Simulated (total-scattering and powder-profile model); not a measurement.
# Mn₂SiS₄: G(r) from the crystal structure

Mn₂SiS₄ in the orthorhombic space group Pnma, with a = 12.688 Å, b = 7.429 Å and c = 5.942 Å. The reduced pair distribution function G(r) below was computed from this structure for X-rays, with data up to Q = 27 Å⁻¹.

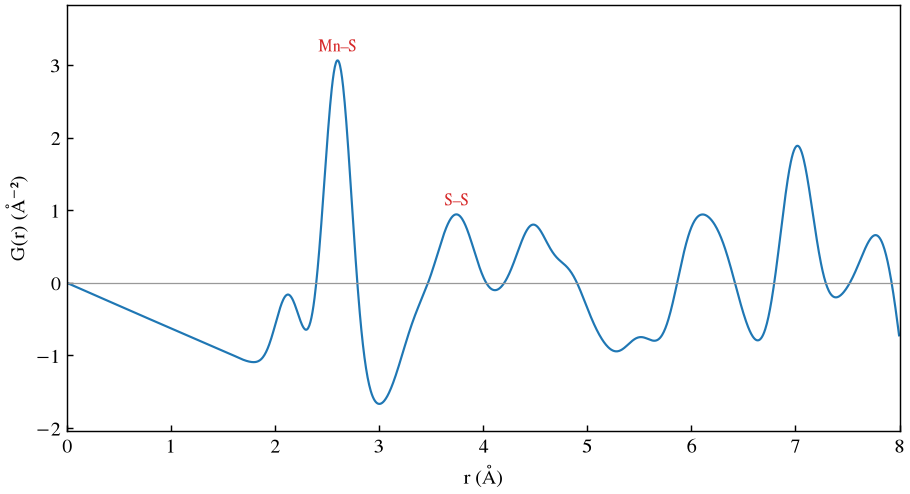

Si–S pairs make the first peak, at 2.12 Å. In the structure Si has four S neighbours at 2.10 to 2.14 Å. Next come Mn–S pairs at 2.56 to 2.65 Å. With X-rays a pair counts by the product of its electrons: Mn–Mn weighs 3.2 times as much as Si–Si. Below the first distance there are no pairs, so G(r) falls along −4πρ₀r, here with ρ₀ = 0.050 atoms/Å³.
